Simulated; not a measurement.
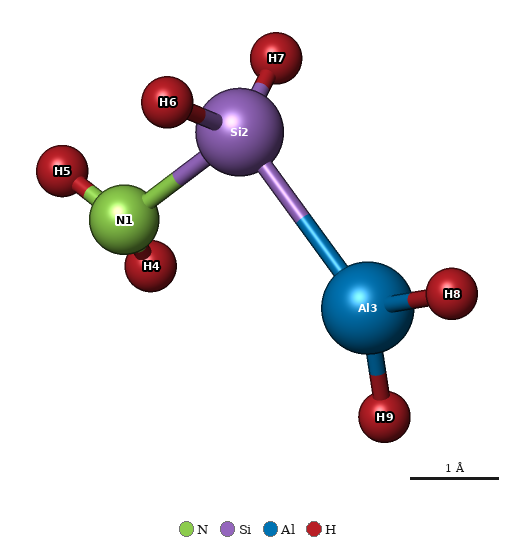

Figure 1. The structure (ball-and-stick view, seen at a tilt; atoms are numbered from 1 in the order of the input). Sticks mark near contacts.

# Single-point calculation, with input and output: AlSiNH6

- system: AlSiNH6, SMILES N[SiH2][AlH2]
- method: RKS wB97M-V/cc-pVTZ-DK

The geometry was changed on purpose from one at this level: PBE0-D4/def2-TZVP.

**Input file**
```yaml
crystal:
  periodic: [false, false, false]
  atoms:
    - {symbol: N, position_ang: [-1.168059, 0.874104, -0.788319]}
    - {symbol: Si, position_ang: [0.674802, 0.596961, -0.467583]}
    - {symbol: Al, position_ang: [0.311031, -1.284903, 1.206269]}
    - {symbol: H, position_ang: [-1.685016, 0.092377, -1.115005]}
    - {symbol: H, position_ang: [-1.432908, 1.460989, -1.665409]}
    - {symbol: H, position_ang: [0.916344, 1.874375, 0.248631]}
    - {symbol: H, position_ang: [1.206824, 0.341960, -1.522782]}
    - {symbol: H, position_ang: [1.624662, -1.383361, 2.514614]}
    - {symbol: H, position_ang: [-0.766698, -2.283968, 1.280251]}
basis:
  gaussian: {orbitals: cc-pVTZ-DK}
hamiltonian: {xc: {name: wB97M-V}}
```

Run as:
```bash
dft run in.yaml --threads 2 --pin off --events-out ev --progress --plain --max-ram 4352MiB
```

**Output**
```
Functional definition: wB97M-V
  name "wB97M-V"
  cite "Mardirossian & Head-Gordon, J. Chem. Phys. 144, 214110 (2016) doi:10.1063/1.4952647"
  cite "Becke, J. Chem. Phys. 107, 8554 (1997) doi:10.1063/1.475007"
  cite "Vydrov & Van Voorhis, J. Chem. Phys. 133, 244103 (2010) doi:10.1063/1.3521275"
  # Of w^i u^j: cxij and so on, Table III.
  parameter omega = 0.3/bohr
  parameter cx = 0.15
  parameter cx01 = 1.007
  parameter cx10 = 0.259
  parameter css00 = 0.443
  parameter css04 = -1.437
  parameter css10 = -4.535
  parameter css20 = -3.390
  parameter css43 = 4.278
  parameter cos00 = 1.000
  parameter cos10 = 1.358
  parameter cos20 = 2.924
  parameter cos21 = -8.812
  parameter cos60 = -1.390
  parameter cos61 = 9.142
  parameter b = 6.0
  parameter c = 0.01
  gx(w, u) = 1 - cx + cx01*u + cx10*w
  gss(w, u) = css00 + css04*u^4 + css10*w + css20*w^2 + css43*w^4*u^3
  gos(w, u) = cos00 + cos10*w + (cos20 + cos21*u)*w^2 + (cos60 + cos61*u)*w^6
  exchange = spin_sum(e_x_unif_sr(omega)*gx(b97_w, b97_u_x)) + cx*exact_x_sr(omega) + exact_x_lr(omega)
  correlation = spin_sum(e_c_pw_mod_same_spin*gss(b97_w, b97_u_same))
      + integral(e_c_pw_mod_opposite_spin*gos(b97_w_opposite, b97_u_opposite)) + vv10(b, c)
1093 factors; their error is unknown
268 factors; integrals over basis functions are off by at most 1.7e-5 eV
mean field evaluation 1: about -16083.5944 eV, gradient 4.7e1 eV
mean field evaluation 2: about -16082.9603 eV, gradient 5.0e1 eV
mean field evaluation 4: about -16088.0184 eV, gradient 6.3e-1 eV
mean field evaluation 8: about -16088.0572 eV, gradient 2.5e-1 eV
mean field evaluation 16: about -16088.0572 eV, gradient 7.8e-5 eV
mean field -16088.05724130 eV, -591.2251987409 hartree, gradient 7.8e-5 eV, S^2 0.000000; 0 other end points of the search recorded, 0 dependent functions left out
reference -16088.05730061 eV, -591.2252009205 hartree; 20, 20 occupied and 162, 162 virtual orbitals, 1093 factors
Total energy: -16088.05730061 eV, -591.2252009205 hartree
Relativity: scalar
```

**Summary**

```json
{"quantity": "outcome", "value": "converged"}
{"quantity": "total energy", "value": "−16088.0573 eV"}
{"quantity": "SCF solution under orbital rotations", "value": "stable"}
{"quantity": "hardware", "value": "2 threads of AMD EPYC, 23 GiB of memory available, shared host"}
{"quantity": "wall time", "value": "7 s (CPU time 12 s)"}
{"quantity": "peak memory", "value": "0.39 GiB"}
```
